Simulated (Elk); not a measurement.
# Which kernel shows the exciton? All-electron spectra of RbBr (Fm-3m), part 2 of 2

Aim: the absorption spectrum of RbBr (Fm-3m) from independent particles, RPA, two TDDFT kernels and the Bethe-Salpeter equation.

Elk 11.2.3 (patched build); PBE with a scissors shift, linear response and BSE, all-electron APW+lo. Known limits of the many-body steps: not at the basis limit; bindings not settled in the k mesh.

So far. Step 8 (Adiabatic LDA kernel): ε(0) = 2.18, tallest peak 3.09 at 12.39 eV. Step 10 (BSE): ε(0) = 1.85, tallest peak 4.1 at 7.07 eV; lowest state 5.743 eV.

The database entry behind the starting cell differs from later determinations by our own check (about 0.5 % short), so it need not match the best structure at ambient conditions.

## 11. BSE, triplet (no exchange term)

Level of this step: Bethe-Salpeter equation on PBE with a scissors shift, all-electron APW+lo (Elk).

elk.in reads:

```
tasks
  185
  186
  187

xctype
  20

rgkmax
  7.0

gmaxvr
  14.0

lmaxo
  7

lorbcnd
  .true.

tshift
  .false.

ngridk
  4 4 4

vkloff
  0.05 0.15 0.25

nempty
  10

swidth
  0.00551

scissor
  0.09055

gmaxrf
  2.5

wplot
  316 100 0
  0.0 0.5823

optcomp
  1 1
  2 2
  3 3

nvbse
  3

ncbse
  3

hxbse
  .false.

sppath
  './'

avec
  -0.0000000000 6.4760914291 6.4760914291
  6.4760914291 -0.0000000000 6.4760914291
  6.4760914291 6.4760914291 -0.0000000000

atoms
  2
  'Rb.in'
  1
  0.0000000000 0.0000000000 0.0000000000
  'Br.in'
  1
  0.5000000000 0.5000000000 0.5000000000
```

Started as:

```console
$ OMP_NUM_THREADS=8 elk > log
```

Numbers of over 12 decimals in the logs are rounded to 6 here.

What it wrote:

```text
┌─────────────────────────────────┐
│ Elk code version 11.2.3 started │
└─────────────────────────────────┘

Info(readinput): the functional depends on the density's gradient
 muffin-tin radial points multiplied by    2.00000
 (not where nrmtscf is given)

┌────────────────────┐
│ Current task : 185 │
└────────────────────┘

Info(writehmlbse): setting up BSE Hamiltonian matrix
Info(hmldbse): 1 of 64 k-points
Info(hmldbse): 3 of 64 k-points
[... further progress lines ...]

Info(writehmlbse): BSE Hamiltonian matrix written to HMLBSE.OUT

┌────────────────────┐
│ Current task : 186 │
└────────────────────┘
Info(writeevbse): diagonalising the BSE Hamiltonian matrix

Info(writeevbse):
 BSE eigenvectors and eigenvalues written to EVBSE.OUT
 BSE eigenvalues written to EIGVAL_BSE.OUT

┌────────────────────┐
│ Current task : 187 │
└────────────────────┘

Info(dielectric_bse):
 dielectric tensor written to EPSILON_BSE_ij.OUT
 for components
  i = 1, j = 1
  i = 2, j = 2
  i = 3, j = 3

┌──────────────────┐
│ Elk code stopped │
└──────────────────┘
```

Elapsed: 30 s, on 8 threads of Intel Xeon Platinum 8488C (Sapphire Rapids), shared host; peak memory 0.16 GiB.

The lowest triplet lies at 5.670 eV; without spin-orbit coupling triplets are dark, so no spectrum is read.

## 12. BSE, no direct term

Changes to elk.in since step 11:

```diff
@@ -56,3 +56,3 @@
 
-hxbse
+hdbse
   .false.
```

Started as:

```console
$ OMP_NUM_THREADS=8 elk > log
```

What it wrote:

```text
┌─────────────────────────────────┐
│ Elk code version 11.2.3 started │
└─────────────────────────────────┘

Info(readinput): the functional depends on the density's gradient
 muffin-tin radial points multiplied by    2.00000
 (not where nrmtscf is given)

┌────────────────────┐
│ Current task : 185 │
└────────────────────┘

Info(writehmlbse): setting up BSE Hamiltonian matrix
Info(hmlxbse): 1 of 64 k-points
Info(hmlxbse): 8 of 64 k-points
[... further progress lines ...]

Info(writehmlbse): BSE Hamiltonian matrix written to HMLBSE.OUT

┌────────────────────┐
│ Current task : 186 │
└────────────────────┘
Info(writeevbse): diagonalising the BSE Hamiltonian matrix

Info(writeevbse):
 BSE eigenvectors and eigenvalues written to EVBSE.OUT
 BSE eigenvalues written to EIGVAL_BSE.OUT

┌────────────────────┐
│ Current task : 187 │
└────────────────────┘

Info(dielectric_bse):
 dielectric tensor written to EPSILON_BSE_ij.OUT
 for components
  i = 1, j = 1
  i = 2, j = 2
  i = 3, j = 3

┌──────────────────┐
│ Elk code stopped │
└──────────────────┘
```

It took 19 s on 8 threads; peak memory 0.18 GiB; 58 s of CPU time.

ε(0) = 1.62, tallest peak 3.15 at 9.88 eV; lowest state 6.934 eV.

## 13. BSE, fewer transitions

Changes to elk.in since step 12:

```diff
@@ -51,9 +51,6 @@
 nvbse
-  3
+  2
 
 ncbse
-  3
-
-hdbse
-  .false.
+  2
```

Started as:

```console
$ OMP_NUM_THREADS=8 elk > log
```

What it wrote:

```text
┌─────────────────────────────────┐
│ Elk code version 11.2.3 started │
└─────────────────────────────────┘

Info(readinput): the functional depends on the density's gradient
 muffin-tin radial points multiplied by    2.00000
 (not where nrmtscf is given)

┌────────────────────┐
│ Current task : 185 │
└────────────────────┘

Info(writehmlbse): setting up BSE Hamiltonian matrix
Info(hmlxbse): 1 of 64 k-points
Info(hmlxbse): 2 of 64 k-points
[... further progress lines ...]

Info(writehmlbse): BSE Hamiltonian matrix written to HMLBSE.OUT

┌────────────────────┐
│ Current task : 186 │
└────────────────────┘
Info(writeevbse): diagonalising the BSE Hamiltonian matrix

Info(writeevbse):
 BSE eigenvectors and eigenvalues written to EVBSE.OUT
 BSE eigenvalues written to EIGVAL_BSE.OUT

┌────────────────────┐
│ Current task : 187 │
└────────────────────┘

Info(dielectric_bse):
 dielectric tensor written to EPSILON_BSE_ij.OUT
 for components
  i = 1, j = 1
  i = 2, j = 2
  i = 3, j = 3

┌──────────────────┐
│ Elk code stopped │
└──────────────────┘
```

The job ended after 39 s (8 threads; peak memory 0.17 GiB; 2.7 min of CPU time).

ε(0) = 1.57, tallest peak 4.67 at 6.62 eV; lowest state 5.829 eV.

## 14. BSE, beyond Tamm-Dancoff

Changes to elk.in since step 13:

```diff
@@ -51,6 +51,9 @@
 nvbse
-  2
+  3
 
 ncbse
-  2
+  3
+
+bsefull
+  .true.
```

Started as:

```console
$ OMP_NUM_THREADS=8 elk > log
```

What it wrote:

```text
┌─────────────────────────────────┐
│ Elk code version 11.2.3 started │
└─────────────────────────────────┘

Info(readinput): the functional depends on the density's gradient
 muffin-tin radial points multiplied by    2.00000
 (not where nrmtscf is given)

┌────────────────────┐
│ Current task : 185 │
└────────────────────┘

Info(writehmlbse): setting up BSE Hamiltonian matrix
Info(hmlxbse): 1 of 64 k-points
Info(hmlxbse): 2 of 64 k-points
[... further progress lines ...]

Info(writehmlbse): BSE Hamiltonian matrix written to HMLBSE.OUT

┌────────────────────┐
│ Current task : 186 │
└────────────────────┘
Info(writeevbse): diagonalising the BSE Hamiltonian matrix

Info(writeevbse):
 BSE eigenvectors and eigenvalues written to EVBSE.OUT
 BSE eigenvalues written to EIGVAL_BSE.OUT

┌────────────────────┐
│ Current task : 187 │
└────────────────────┘

Info(dielectric_bse):
 dielectric tensor written to EPSILON_BSE_ij.OUT
 for components
  i = 1, j = 1
  i = 2, j = 2
  i = 3, j = 3

┌──────────────────┐
│ Elk code stopped │
└──────────────────┘
```

Elapsed: 68 s, on 8 threads; peak memory 0.21 GiB.

ε(0) = 1.85, tallest peak 4.12 at 7.07 eV; lowest state 5.743 eV.

## 15. BSE, another G cutoff than the screening file's

Changes to elk.in since step 14:

```diff
@@ -39,3 +39,3 @@
 gmaxrf
-  2.5
+  3.5
 
@@ -55,5 +55,2 @@
   3
-
-bsefull
-  .true.
```

Started as:

```console
$ OMP_NUM_THREADS=8 elk > log
```

What it wrote:

```text
┌─────────────────────────────────┐
│ Elk code version 11.2.3 started │
└─────────────────────────────────┘

Info(readinput): the functional depends on the density's gradient
 muffin-tin radial points multiplied by    2.00000
 (not where nrmtscf is given)

┌────────────────────┐
│ Current task : 185 │
└────────────────────┘

Info(writehmlbse): setting up BSE Hamiltonian matrix
Info(hmlxbse): 1 of 64 k-points
Info(hmlxbse): 2 of 64 k-points
[... further progress lines ...]

Error(getcfgq): the file is not of this copy's label : EPSINV.OUT
 make it anew with this program

Program received signal SIGSEGV: Segmentation fault - invalid memory reference.

Backtrace for this error:
```

Run time: 19 s. Hardware: 8 threads; peak memory 0.18 GiB.

The run stopped with an error after 19 s.

The program's words: Error(getcfgq): the file is not of this copy's label : EPSINV.OUT make it anew with this program Program received signal SIGSEGV: Segmentation fault - invalid memory reference.

The fault put into this input: another G cutoff than the screening file's.

## 16. The spectra together

All on the shifted 4×4×4 mesh, broadened by 0.15 eV. Times are wall times on 8 threads of Intel Xeon Platinum 8488C (Sapphire Rapids), shared host, good to a factor of about two. BSE times leave out the screening step.

| level | ε(0) | tallest peak (eV) | height | lowest state (eV) | binding (eV) | time |
| --- | --- | --- | --- | --- | --- | --- |
| independent particles | 2.39 | 11.63 | 4.05 | - | - | 2.3 s |
| RPA with local fields | 2.09 | 9.78 | 2.69 | - | - | 5.3 s |
| bootstrap kernel | 2.47 | 7.92 | 4.65 | - | - | 6.8 s |
| adiabatic LDA kernel | 2.18 | 12.39 | 3.09 | - | - | 6.4 s |
| BSE | 1.85 | 7.07 | 4.1 | 5.743 | 1.185 | 44 s |
| BSE, triplet (no exchange term) | - | - | - | 5.670 | 1.259 | 30 s |
| BSE, no direct term | 1.62 | 9.88 | 3.15 | 6.934 | -0.005 | 19 s |
| BSE, fewer transitions | 1.57 | 6.62 | 4.67 | 5.829 | 1.099 | 39 s |
| BSE, beyond Tamm-Dancoff | 1.85 | 7.07 | 4.12 | 5.743 | 1.185 | 68 s |

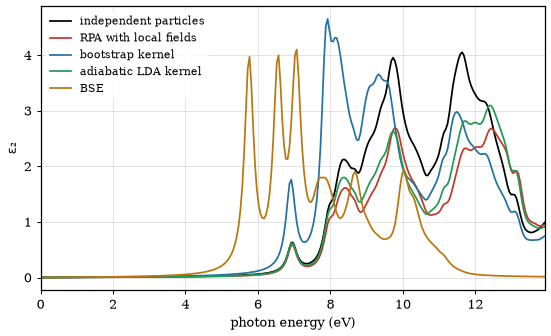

ε₂ at each level.

## 17. Outcome

| Item | Value |
| --- | --- |
| PBE gap | 4.38 eV |
| TB09 gap | 6.85 eV (loop not fully converged; the shift rests on it) |
| lowest exciton, BSE | 5.74 eV (not settled in the k mesh) |
| kernel nearest to BSE | bootstrap kernel |

Judged by the weight under ε₂ up to 1 eV above the direct gap, bootstrap kernel comes nearest to BSE (39 % of it); the others hold 13 % (independent particles), 11 % (adiabatic LDA kernel) and 10 % (RPA with local fields). BSE puts the lowest exciton at 5.74 eV, 1.19 eV under the least direct gap on this mesh; one mesh cell's Coulomb term is 1.13 eV, so the binding is not shown settled. Local fields lower ε(0) from 2.39 to 2.09. BSE gives 1.85 from its narrow window of bands, against 1.62 without the direct term. No kernel puts its tallest peak under the direct gap; smaller peaks under it are not judged by this test. The variant «triplet (no exchange term)» moves the lowest state by −0.074 eV. The variant «no direct term» moves the lowest state by +1.191 eV. The variant «fewer transitions» moves the lowest state by +0.086 eV. The variant «beyond Tamm-Dancoff» moves the lowest state by under 1 meV. The mesh is coarse and the basis for empty states light, so peak shapes are jagged and only trends between levels carry over. The shifted mesh breaks the symmetry, so axes that should agree can differ.

[Paths, hosts, dates, memory and timing lines, banners, echoed tables and standing remarks are left out of the program output.]

[Logs are printed without paths, hosts, clocks, repeated set-up lines and the standing remarks that a program may print on its own settings, such as how far it seeks lower states.]

[Runs of the session that timed out or met a known fault of the program may be left out.]

[Hosts, paths, dates, database ids (printed as entryN), source tags and the programs' standing remarks are cut or masked in the printed files.]
